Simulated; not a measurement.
# CdF₂: absorption of a single sheet

A sheet of CdF₂, a = 3.551 Å in the plane. Its cell was built from a single layer of CdCl₂, with all Cl replaced by F. The program computed the response with PBE, from independent transitions between the bands, on a mesh of 16 × 16 × 1 k-points, with Gaussian lines of 0.17 eV full width. The curve is for a free sheet in a vacuum, with light falling on it at a right angle.

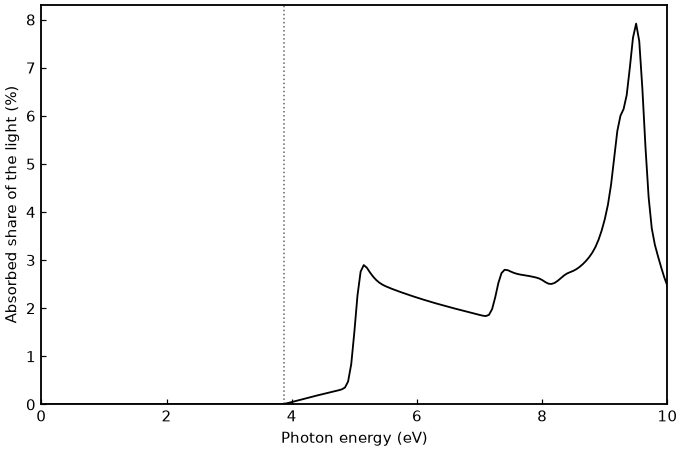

The dotted line marks the smallest vertical gap on the mesh, 3.87 eV. In the range drawn absorption is strongest at 9.5 eV, where the sheet takes up 7.9 % of the light. The first maximum lies at 5.2 eV with 2.9 %.

The attraction between electron and hole, which binds excitons especially strongly in sheets, is left out. Local fields are left out too. PBE as a rule gives too small a gap, which the missing attraction, strong in sheets, offsets in part. Whether the sheet is stable in this form isn't tested.

Cost of the run (SCF and optical response, PBE, CdF2, 3 atoms, k-mesh 9×9×1, cutoff 420 eV, dense mesh 16×16×1): 1.9 min of wall time on 4 threads of Intel Xeon Platinum 8259CL at 2.50GHz (Skylake/Cascade Lake), shared host.
